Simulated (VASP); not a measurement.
# Majority and minority states of Fe₃PO₇

Grattarolaite (Fe₃PO₇) (space group R3m, No. 160); a = 8.026 Å and c = 6.885 Å. Computed with PBEsol+U in VASP (7 × 7 × 7 k-points). An effective U acts on Fe d (4 eV). Moments: Fe 4.3 μB and O 0.4 and 0.2 μB, all in one direction; whether another order lies lower isn't shown here. The curves are smoothed (Gaussian, σ = 0.1 eV). Projections count the spheres around the atoms.

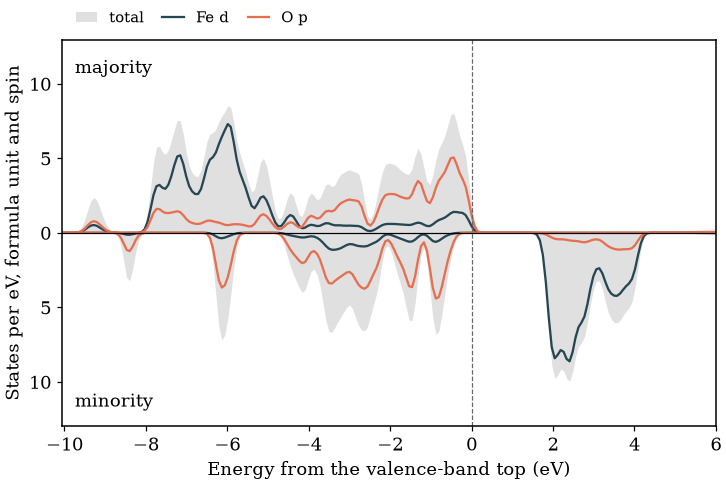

Filled majority states outnumber filled minority ones by 15.00 per formula unit: that is the net spin moment in μB. The gap is 1.8 eV wide, both spins counted. Averaged over filled and empty states, the Fe d states of the two spins are centred at −5.5 and 1.8 eV, an exchange splitting of 7.3 eV, to which U adds.

Cost of the run (VASP, SCF and DOS, PBEsol+U, spin-polarised, Fe3PO7, 11 atoms, k-mesh 7×7×7, cutoff 520 eV): 2.1 min of wall time on 8 MPI ranks of Intel Xeon Platinum 8259CL at 2.50GHz (Skylake/Cascade Lake), shared host.
